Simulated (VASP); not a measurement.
# CuAu: density of states, PBE and PBE with spin–orbit coupling

Tetraauricupride (CuAu) in the tetragonal space group P4/mmm, with a = 2.800 Å and c = 3.670 Å. The same cell was run in VASP with PBE and PBE with spin–orbit coupling. Each set counts from its own Fermi level. Curves are smoothed (Gaussian, σ = 0.1 eV). Projections count the spheres around the atoms, so they don't add up to the total.

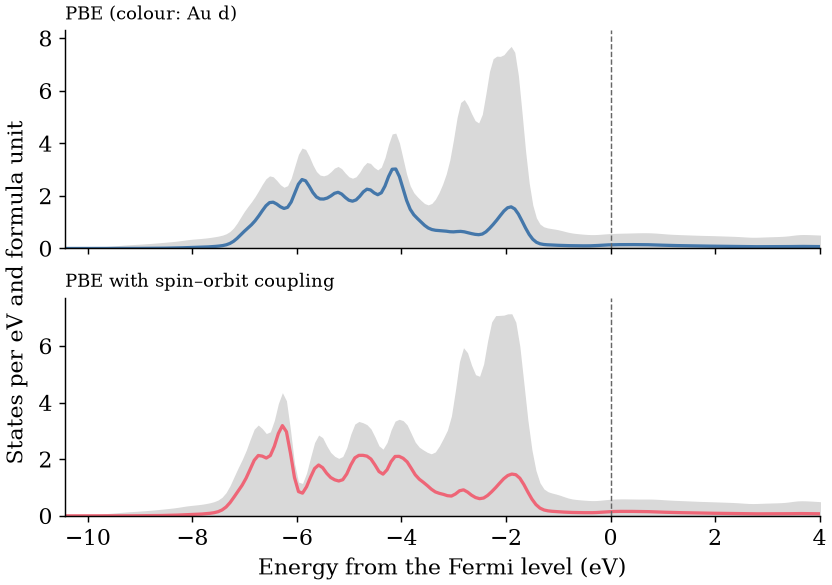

Means are taken over the group of filled bands that holds most of a shell.

| level | states at the Fermi level (per eV and formula unit) | mean energy of filled Au d (eV) | mean energy of filled Cu d (eV) |
| --- | --- | --- | --- |
| PBE | 0.57 | −4.58 | −2.60 |
| PBE with spin–orbit coupling | 0.59 | −4.65 | −2.61 |

The mean energies in the table differ by less than 0.1 eV. A mean energy doesn't show how spin–orbit coupling splits a shell; the curves do.

Values given without a source come from calculations.

Wall times of the underlying runs (VASP, SCF and DOS, CuAu, 2 atoms, k-mesh 12×12×9, cutoff 400 eV), all on 2 MPI ranks of AMD EPYC 7R43 (Zen 3), shared host:

| level | wall time |
| --- | --- |
| PBE | 31 s |
| PBE, spin-orbit | 89 s |
